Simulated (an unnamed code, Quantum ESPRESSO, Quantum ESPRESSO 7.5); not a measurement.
# Al: work function by face

Which face of Al holds its electrons most tightly, and does packing explain the order?

Program: Quantum ESPRESSO 7.5. Level of theory: plane-wave DFT, PBE, GBRV ultrasoft pseudopotentials (geometry and cross-check by the unnamed code with PAW datasets; geometry under PBE). Results are calculated unless marked as measured.

The experiments to compare with:

“Properties of real metallic surfaces: Effects of density functional semilocality and van der Waals nonlocality” (2017, arxiv:1702.08515) quotes from earlier work for Al (clean single-crystal faces): work function of (111) (clean (111) face) 4.32 eV; work function of (100) (clean (100) face) 4.32 eV; work function of (110) (clean (110) face) 4.23 eV.

Most raw output is cut from this account.

### 1. The starting structure

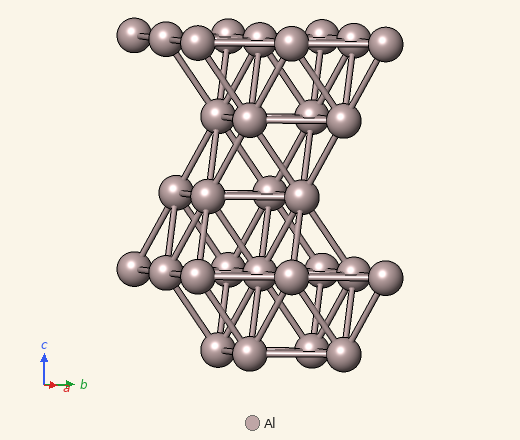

The cell as given, from the side, with the c axis up (aluminium light grey). 2×2×1 cells are drawn. Some periodic images of atoms are drawn too.

The cell holds 5 atoms: 5 Al. Its edges and angles: a = 2.864 Å, b = 2.864 Å, c = 25.353 Å, α = 90.0°, β = 90.0°, γ = 60.0°. It derives from Al. Vacuum lies along c.

### 2. Relaxation with the unnamed code of (111)

A relaxation in the unnamed code fixes the structure of this slab for the runs on it.

Contents of input.yaml:

```yaml
crystal:
  lattice:
    - [2.8637824638, 0.0, 0.0]
    - [1.4318912319, 2.4801083646, 0.0]
    - [0.0, 0.0, 25.3530743609]
  atoms:
    - { symbol: Al, position: [0.6666666667, 0.6666666667, 0.315543586] }
    - { symbol: Al, position: [0.0, 0.0, 0.407771793] }
    - { symbol: Al, position: [0.3333333333, 0.3333333333, 0.5] }
    - { symbol: Al, position: [0.6666666667, 0.6666666667, 0.592228207] }
    - { symbol: Al, position: [0.0, 0.0, 0.684456414] }
kpoints:
  mp_grid: { grid: [12, 12, 1] }
hamiltonian:
  xc: pbe
scf:
  occupations: { method: fermi_dirac, width: 0.1 }
  convergence: { dr2_threshold: 1.0e-08 }
efield:
  axis: 3
  dipole_correction: true
  ramp_position: 0.97
  ramp_width: 0.04
relax:
  f_tol: 0.01
  constraints: [{ sites: [2] }]
output:
  write_potential: true
  write_density: true
  volumetric_format: npy
```

Started as:

```console
$ dft run input.yaml --threads 2 --pin off --max-ram 4096MiB --backend cpu --events-out ev --progress --plain --runs-dir out
```

Run time: 5.7 s. Hardware: 2 threads of Arm Neoverse V2, shared host; peak memory 0.36 GiB; 11 s of CPU time.

Relaxation path:

```csv
step,energy less that of the first step (eV),largest force component (eV/Å)
1,0.0000,0.0775
2,-0.0013,0.0264
3,-0.0014,0.0008
```

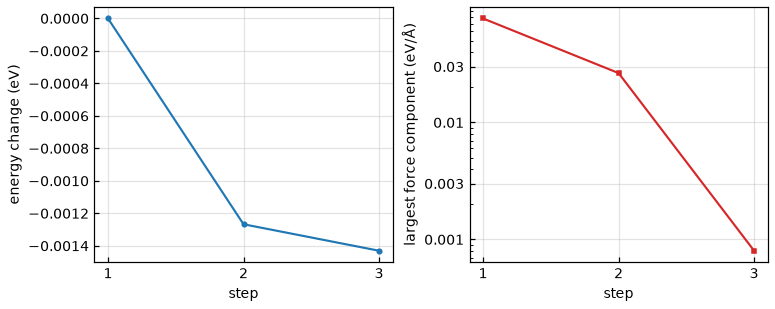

Energy and largest force along the relaxation.

The atoms that moved most (Å):

```csv
atom,dx,dy,dz,length
Al5,0.000,0.000,0.014,0.014
Al1,0.000,0.000,-0.014,0.014
Al4,0.000,0.000,-0.008,0.008
Al2,0.000,0.000,0.008,0.008
```

The relaxed structure:

```cif
data_structure
_symmetry_space_group_name_H-M 'P 1'
_symmetry_Int_Tables_number 1
_cell_length_a 2.8638
_cell_length_b 2.8638
_cell_length_c 25.3531
_cell_angle_alpha 90.000
_cell_angle_beta 90.000
_cell_angle_gamma 60.000
_cell_volume 180.07
loop_
_atom_site_label
_atom_site_type_symbol
_atom_site_fract_x
_atom_site_fract_y
_atom_site_fract_z
_atom_site_occupancy
Al1 Al 0.66667 0.66667 0.31501 1
Al2 Al 0.00000 0.00000 0.40810 1
Al3 Al 0.33333 0.33333 0.50000 1
Al4 Al 0.66667 0.66667 0.59190 1
Al5 Al 0.00000 0.00000 0.68499 1
```

 Held were the atoms numbered 3; the forces quoted are those on the free ones.

This step gave:

```
free energy                     : -2686.8261 eV
energy at zero smearing         : -2686.7916 eV
smearing term TS                : 0.06884 eV
Fermi energy                    : 1.469 eV
symmetry operations             : 6
work function of the upper face : 4.115 eV
work function of the lower face : 4.115 eV
dipole along the normal         : 5.84e-7 e·Å
```

### 3. Self-consistent run of (111), PBE

Both faces of the slab are alike, so a plain periodic cell serves and symmetry is kept.

Level of this step: plane-wave DFT, PBE, GBRV ultrasoft pseudopotentials (Quantum ESPRESSO 7.5).

Contents of 111.pbe.in:

```
&control
  prefix = '111.pbe'
  outdir = './out'
  pseudo_dir = './pseudo'
  calculation = 'scf'
  tprnfor = .true.
/
&system
  ibrav = 0
  nat = 5
  ntyp = 1
  ecutwfc = 40
  ecutrho = 200
  occupations = 'smearing'
  smearing = 'mv'
  degauss = 0.02
/
&electrons
  conv_thr = 1e-07
  mixing_beta = 0.4
  electron_maxstep = 120
  mixing_mode = 'local-TF'
/
ATOMIC_SPECIES
  Al  26.9815  al_pbe_v1.uspp.F.UPF
CELL_PARAMETERS angstrom
  2.86378246382125 0.00000000000000 0.00000000000000
  1.43189123191063 2.48010836458159 0.00000000000000
  0.00000000000000 0.00000000000000 25.35307436090000
ATOMIC_POSITIONS crystal
  Al  0.666666666667 0.666666666667 0.315005921511
  Al  0.000000000000 0.000000000000 0.408102120770
  Al  0.333333333333 0.333333333333 0.500000000000
  Al  0.666666666667 0.666666666667 0.591897844349
  Al  0.000000000000 -0.000000000000 0.684994188713
K_POINTS automatic
  12 12 1 0 0 0
```

Started as:

```console
$ OMP_NUM_THREADS=1 mpirun -n 2 pw.x -nk 2 -in 111.pbe.in > 111.pbe.out
```

Numbers from this step:

- free energy: -455.6030 eV
- Fermi energy: 1.463 eV

### 4. Electrostatic potential of (111)

plot_num = 11 writes the bare and Hartree potential. It leaves out exchange and correlation, which fade slowly, so it flattens close to the surface.

Contents of 111.pbe.pot.in:

```
&inputpp
  prefix = '111.pbe'
  outdir = './out'
  filplot = '111.pbe.pot.dat'
  plot_num = 11
/
```

Started as:

```console
$ OMP_NUM_THREADS=1 mpirun -n 2 pp.x -in 111.pbe.pot.in > 111.pbe.pot.out
```

Numbers from this step:

- work function of the upper face: 4.103 eV
- slope of the potential above: 2.84e-4 eV/Å
- upper vacuum line continued to the top atoms, over the Fermi level: 4.102 eV
- work function of the lower face: 4.103 eV
- slope of the potential below: -2.32e-4 eV/Å
- lower vacuum line continued to the bottom atoms, over the Fermi level: 4.102 eV

The potential energy, planar mean oscillates, so the rows of the table below give means over windows of 2.35 Å about each position, cut where the curve ends. Its maxima inside the range that stand out by 2 % of the span (Å: eV): 9.2: -0.361, 11.5: -0.507, 13.9: -0.507, 16.2: -0.361. Its minima: 8.0: -14.2, 10.3: -14.2, 12.7: -14.3, 15.0: -14.2, 17.4: -14.2.

Electrostatic potential energy of an electron; zero at the Fermi level. Table of potential energy, planar mean by z; means over each step:

```csv
z (Å),"potential energy, planar mean (eV)"
1.18,4.10
3.53,4.10
5.88,3.24
8.23,-6.64
10.58,-6.73
12.93,-6.75
15.28,-6.70
17.63,-6.22
19.98,3.84
22.33,4.10
24.68,4.10
```

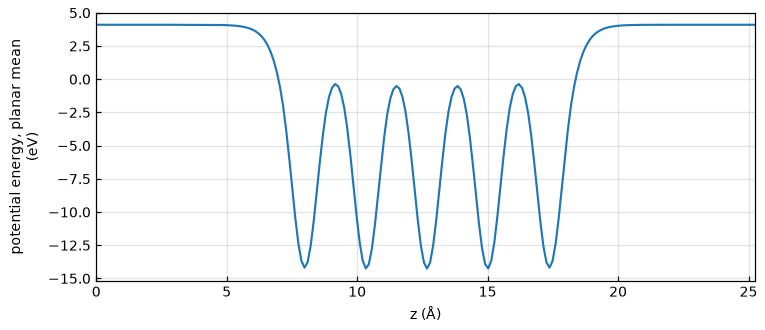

Potential energy, planar mean, plotted against z.

### 5. SCF with pw.x of (111), LDA

The same atoms under a second functional.

Level of this step: plane-wave DFT, LDA, GBRV ultrasoft pseudopotentials (Quantum ESPRESSO 7.5).

111.lda.in is the input of step 3 with these lines changed:

```diff
@@ -1,3 +1,3 @@
 &control
-  prefix = '111.pbe'
+  prefix = '111.lda'
   outdir = './out'
@@ -24,3 +24,3 @@
 ATOMIC_SPECIES
-  Al  26.9815  al_pbe_v1.uspp.F.UPF
+  Al  26.9815  al_lda_v1.uspp.F.UPF
 CELL_PARAMETERS angstrom
```

Started as:

```console
$ OMP_NUM_THREADS=1 mpirun -n 2 pw.x -nk 2 -in 111.lda.in > 111.lda.out
```

Read from the output:

| Item | Value |
| --- | --- |
| free energy | -451.0931 eV |
| Fermi energy | 1.275 eV |

### 6. Electrostatic potential of (111)

Contents of 111.lda.pot.in:

```
&inputpp
  prefix = '111.lda'
  outdir = './out'
  filplot = '111.lda.pot.dat'
  plot_num = 11
/
```

Started as:

```console
$ OMP_NUM_THREADS=1 mpirun -n 2 pp.x -in 111.lda.pot.in > 111.lda.pot.out
```

Read from the output:

- work function of the upper face: 4.274 eV
- slope of the potential above: 2.62e-4 eV/Å
- upper vacuum line continued to the top atoms, over the Fermi level: 4.273 eV
- work function of the lower face: 4.274 eV
- slope of the potential below: -2.15e-4 eV/Å
- lower vacuum line continued to the bottom atoms, over the Fermi level: 4.273 eV

On (111) the work function under LDA lies +0.17 eV from PBE's.

### 7. Relaxation with the unnamed code of (100)

Level of this step: plane-wave DFT, PBE, unnamed-code PAW (unnamed code).

input.yaml, the sections that differ from step 2:

```yaml
crystal:
  lattice:
    - [2.8637824638, 0.0, 0.0]
    - [0.0, 2.8637824638, 0.0]
    - [0.0, 0.0, 24.1]
  atoms:
    - { symbol: Al, position: [0.0, 0.0, 0.3319502075] }
    - { symbol: Al, position: [0.5, 0.5, 0.4159751037] }
    - { symbol: Al, position: [0.0, 0.0, 0.5] }
    - { symbol: Al, position: [0.5, 0.5, 0.5840248963] }
    - { symbol: Al, position: [0.0, 0.0, 0.6680497925] }
kpoints:
  mp_grid: { grid: [10, 10, 1] }
# hamiltonian, scf, efield, relax, output: as in step 2
```

Started as:

```console
$ dft run input.yaml --threads 2 --pin off --max-ram 4096MiB --backend cpu --events-out ev --progress --plain --runs-dir out
```

The job ended after 10 s (2 threads; peak memory 0.36 GiB; 19 s of CPU time).

Relaxation path:

```csv
step,energy less that of the first step (eV),largest force component (eV/Å)
1,0.0000,0.1042
2,-0.0138,0.0458
3,-0.0151,0.0103
4,-0.0151,0.0006
```

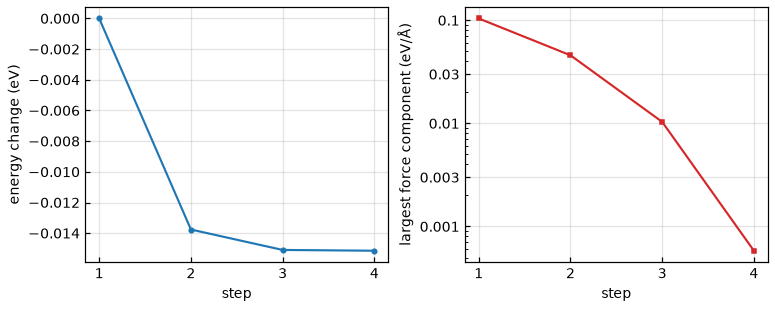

Energy and largest force along the relaxation.

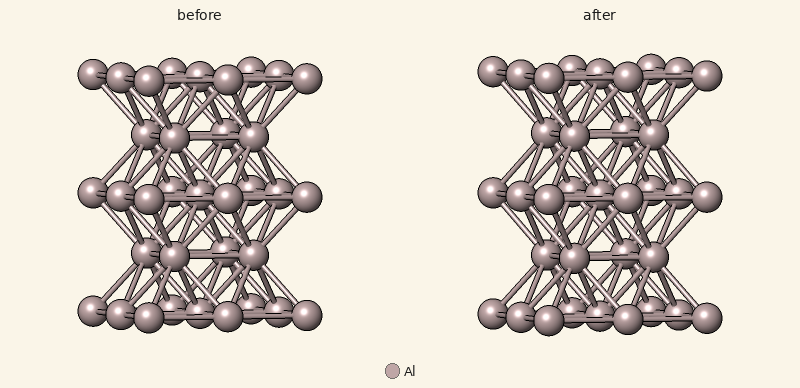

Before and after, at one scale.

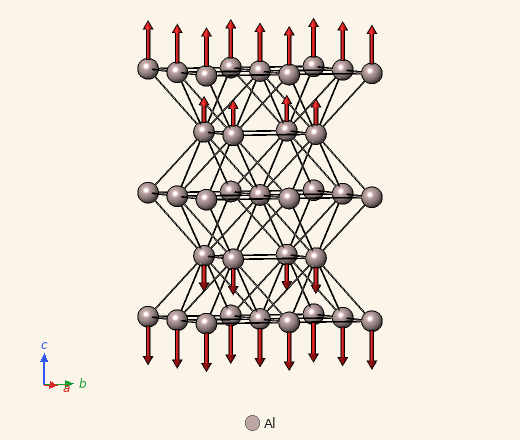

Displacements in the relaxation, exaggerated; the longest in the cell stands for 0.10 Å. 2×2×1 cells are drawn. Some periodic images of atoms are drawn too.

The atoms that moved most (Å):

```csv
atom,dx,dy,dz,length
Al5,0.000,0.000,0.096,0.096
Al1,0.000,0.000,-0.096,0.096
Al4,0.000,0.000,0.066,0.066
Al2,0.000,0.000,-0.066,0.066
```

Final coordinates:

```xyz
5
Lattice="2.8638 0.0000 0.0000 0.0000 2.8638 0.0000 0.0000 0.0000 24.1000" Properties=species:S:1:pos:R:3
Al    0.0000    0.0000    7.9037
Al    1.4319    1.4319    9.9592
Al    0.0000    0.0000   12.0500
Al    1.4319    1.4319   14.1408
Al    0.0000    0.0000   16.1963
```

The relaxation lowers the energy by 3 meV an atom. Held were the atoms numbered 3; the forces quoted are those on the free ones.

This step gave:

```
free energy                     : -2686.5834 eV
energy at zero smearing         : -2686.5456 eV
smearing term TS                : 0.07562 eV
Fermi energy                    : 0.9479 eV
symmetry operations             : 8
work function of the upper face : 4.238 eV
work function of the lower face : 4.238 eV
dipole along the normal         : 1.61e-7 e·Å
```

### 8. Ground state of (100), PBE

Level of this step: plane-wave DFT, PBE, GBRV ultrasoft pseudopotentials (Quantum ESPRESSO 7.5).

Contents of 100.pbe.in:

```
&control
  prefix = '100.pbe'
  outdir = './out'
  pseudo_dir = './pseudo'
  calculation = 'scf'
  tprnfor = .true.
/
&system
  ibrav = 0
  nat = 5
  ntyp = 1
  ecutwfc = 40
  ecutrho = 200
  occupations = 'smearing'
  smearing = 'mv'
  degauss = 0.02
/
&electrons
  conv_thr = 1e-07
  mixing_beta = 0.4
  electron_maxstep = 120
  mixing_mode = 'local-TF'
/
ATOMIC_SPECIES
  Al  26.9815  al_pbe_v1.uspp.F.UPF
CELL_PARAMETERS angstrom
  2.86378246380000 0.00000000000000 0.00000000000000
  0.00000000000000 2.86378246380000 0.00000000000000
  0.00000000000000 0.00000000000000 24.10000000000000
ATOMIC_POSITIONS crystal
  Al  -0.000000000000 0.000000000000 0.327955494577
  Al  0.500000000000 0.500000000000 0.413243863293
  Al  0.000000000000 0.000000000000 0.500000000000
  Al  0.500000000000 0.500000000000 0.586756137698
  Al  -0.000000000000 0.000000000000 0.672044509135
K_POINTS automatic
  10 10 1 0 0 0
```

Started as:

```console
$ OMP_NUM_THREADS=1 mpirun -n 2 pw.x -nk 2 -in 100.pbe.in > 100.pbe.out
```

Read from the output:

| Property | Result |
| --- | --- |
| free energy | -455.3642 eV |
| Fermi energy | 0.9497 eV |

### 9. Electrostatic potential of (100)

Contents of 100.pbe.pot.in:

```
&inputpp
  prefix = '100.pbe'
  outdir = './out'
  filplot = '100.pbe.pot.dat'
  plot_num = 11
/
```

Started as:

```console
$ OMP_NUM_THREADS=1 mpirun -n 2 pp.x -in 100.pbe.pot.in > 100.pbe.pot.out
```

Read from the output:

```
work function of the upper face                                       : 4.223 eV
slope of the potential above                                          : 1.96e-4 eV/Å
upper vacuum line continued to the top atoms, over the Fermi level    : 4.222 eV
work function of the lower face                                       : 4.223 eV
slope of the potential below                                          : -1.34e-4 eV/Å
lower vacuum line continued to the bottom atoms, over the Fermi level : 4.223 eV
```

The potential energy, planar mean oscillates, so the rows of the table below give means over windows of 2.12 Å about each position, cut where the curve ends. Its maxima inside the range that stand out by 2 % of the span (Å: eV): 8.9: -1.85, 11.0: -1.68, 13.1: -1.68, 15.2: -1.85. Its minima: 7.9: -11.9, 9.9: -12.1, 12.1: -12.2, 14.2: -12.1, 16.2: -11.9.

Electrostatic potential energy of an electron; zero at the Fermi level. The potential energy, planar mean by z; means over each step:

```csv
z (Å),"potential energy, planar mean (eV)"
1.06,4.22
3.18,4.22
5.30,4.04
7.42,-4.87
9.54,-6.65
11.66,-6.60
13.78,-6.55
15.90,-6.40
18.02,2.97
20.14,4.22
22.26,4.22
```

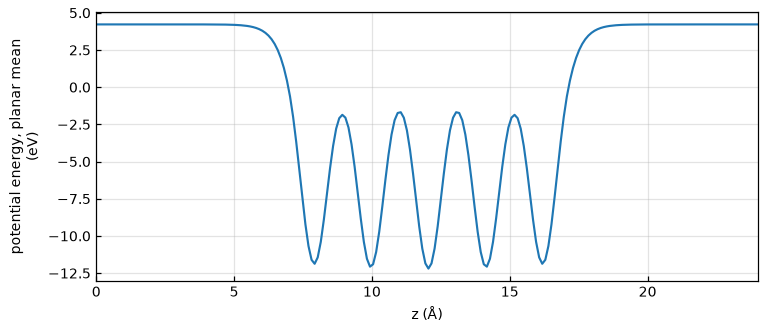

Potential energy, planar mean against z.

### 10. Self-consistent run of (100), LDA

Level of this step: plane-wave DFT, LDA, GBRV ultrasoft pseudopotentials (Quantum ESPRESSO 7.5).

100.lda.in is the input of step 8 with these lines changed:

```diff
@@ -1,3 +1,3 @@
 &control
-  prefix = '100.pbe'
+  prefix = '100.lda'
   outdir = './out'
@@ -24,3 +24,3 @@
 ATOMIC_SPECIES
-  Al  26.9815  al_pbe_v1.uspp.F.UPF
+  Al  26.9815  al_lda_v1.uspp.F.UPF
 CELL_PARAMETERS angstrom
```

Started as:

```console
$ OMP_NUM_THREADS=1 mpirun -n 2 pw.x -nk 2 -in 100.lda.in > 100.lda.out
```

This step gave:

| Quantity | Value |
| --- | --- |
| free energy | -450.8018 eV |
| Fermi energy | 0.7697 eV |

### 11. Electrostatic potential of (100)

Contents of 100.lda.pot.in:

```
&inputpp
  prefix = '100.lda'
  outdir = './out'
  filplot = '100.lda.pot.dat'
  plot_num = 11
/
```

Started as:

```console
$ OMP_NUM_THREADS=1 mpirun -n 2 pp.x -in 100.lda.pot.in > 100.lda.pot.out
```

Read from the output:

```
work function of the upper face                                       : 4.377 eV
slope of the potential above                                          : 1.72e-4 eV/Å
upper vacuum line continued to the top atoms, over the Fermi level    : 4.376 eV
work function of the lower face                                       : 4.377 eV
slope of the potential below                                          : -1.21e-4 eV/Å
lower vacuum line continued to the bottom atoms, over the Fermi level : 4.376 eV
```

On (100) the work function under LDA lies +0.15 eV from PBE's.

### 12. Geometry from the unnamed code of (110)

Level of this step: plane-wave DFT, PBE, unnamed-code PAW (unnamed code).

System of this step: Al(110), 7 layers. The cell holds 7 atoms: 7 Al. Its edges and angles: a = 4.050 Å, b = 2.864 Å, c = 24.591 Å, α = 90.0°, β = 90.0°, γ = 90.0°. It derives from Al. Vacuum lies along c.

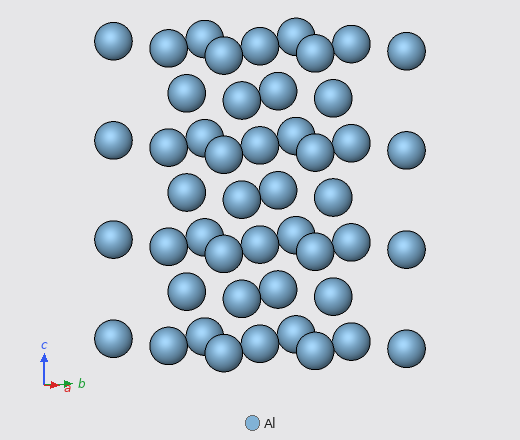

The cell of this step (aluminium light blue). 2×2×1 cells are drawn. Some periodic images of atoms are drawn too.

input.yaml, the sections that differ from step 7:

```yaml
crystal:
  lattice:
    - [4.05, 0.0, 0.0]
    - [0.0, 2.8637824638, 0.0]
    - [0.0, 0.0, 24.5913473914]
  atoms:
    - { symbol: Al, position: [0.0, 0.0, 0.3253176767] }
    - { symbol: Al, position: [0.5, 0.5, 0.3835451178] }
    - { symbol: Al, position: [0.0, 0.0, 0.4417725589] }
    - { symbol: Al, position: [0.5, 0.5, 0.5] }
    - { symbol: Al, position: [0.0, 0.0, 0.5582274411] }
    - { symbol: Al, position: [0.5, 0.5, 0.6164548822] }
    - { symbol: Al, position: [0.0, 0.0, 0.6746823233] }
kpoints:
  mp_grid: { grid: [8, 10, 1] }
relax:
  f_tol: 0.01
  constraints: [{ sites: [2, 3, 4] }]
# hamiltonian, scf, efield, output: as in step 7
```

Started as:

```console
$ dft run input.yaml --threads 2 --pin off --max-ram 4096MiB --backend cpu --events-out ev --progress --plain --runs-dir out
```

It took 21 s on 2 threads; peak memory 0.48 GiB; 41 s of CPU time.

The steps of the relaxation:

```csv
step,energy less that of the first step (eV),largest force component (eV/Å)
1,0.0000,0.2795
2,-0.0379,0.0532
3,-0.0392,0.0093
```

Forces are held to the 4 operations that the run works with; a distortion that breaks them can't arise in this run.

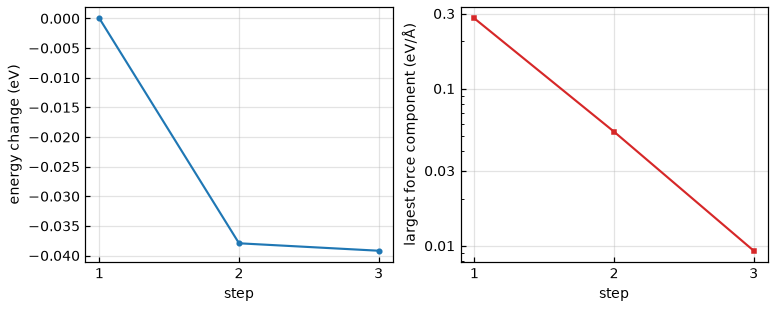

Energy and largest force along the relaxation.

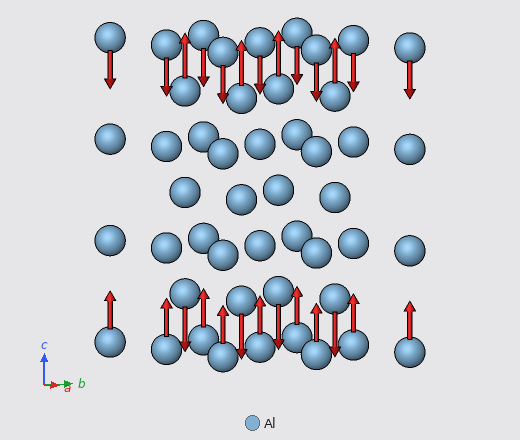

Displacements in the relaxation, exaggerated; the longest in the cell stands for 0.08 Å. 2×2×1 cells are drawn. Some periodic images of atoms are drawn too.

The atoms that moved most (Å):

```csv
atom,dx,dy,dz,length
Al2,0.000,0.000,-0.076,0.076
Al6,0.000,0.000,0.076,0.076
Al1,0.000,0.000,0.065,0.065
Al7,0.000,0.000,-0.065,0.065
```

The relaxed structure:

```cif
data_structure
_symmetry_space_group_name_H-M 'P 1'
_symmetry_Int_Tables_number 1
_cell_length_a 4.0500
_cell_length_b 2.8638
_cell_length_c 24.5913
_cell_angle_alpha 90.000
_cell_angle_beta 90.000
_cell_angle_gamma 90.000
_cell_volume 285.22
loop_
_atom_site_label
_atom_site_type_symbol
_atom_site_fract_x
_atom_site_fract_y
_atom_site_fract_z
_atom_site_occupancy
Al1 Al 0.00000 0.00000 0.32795 1
Al2 Al 0.50000 0.50000 0.38046 1
Al3 Al 0.00000 0.00000 0.44177 1
Al4 Al 0.50000 0.50000 0.50000 1
Al5 Al 0.00000 0.00000 0.55823 1
Al6 Al 0.50000 0.50000 0.61954 1
Al7 Al 0.00000 0.00000 0.67205 1
```

The relaxation lowers the energy by 6 meV an atom. Held were the atoms numbered 3, 4 and 5; the forces quoted are those on the free ones.

Read from the output:

| Property | Result |
| --- | --- |
| free energy | -3761.1036 eV |
| energy at zero smearing | -3761.0483 eV |
| smearing term TS | 0.1105 eV |
| Fermi energy | 0.8729 eV |
| symmetry operations | 4 |
| work function of the upper face | 4.043 eV |
| work function of the lower face | 4.043 eV |
| dipole along the normal | 2.07e-7 e·Å |

(Part 1 of 2 ends here.)

[Logs are printed without paths, hosts, clocks, repeated set-up lines and the standing remarks that a program may print on its own settings, such as how far it seeks lower states.]

[Hosts, paths, dates, database ids (printed as entryN), source tags and the programs' standing remarks are cut or masked in the printed files.]

[Maps of the electrostatic potential energy from the unnamed code leave out the sawtooth potential of an applied field or a dipole correction, so their vacuum need not be flat; planar profiles and work functions include it.]
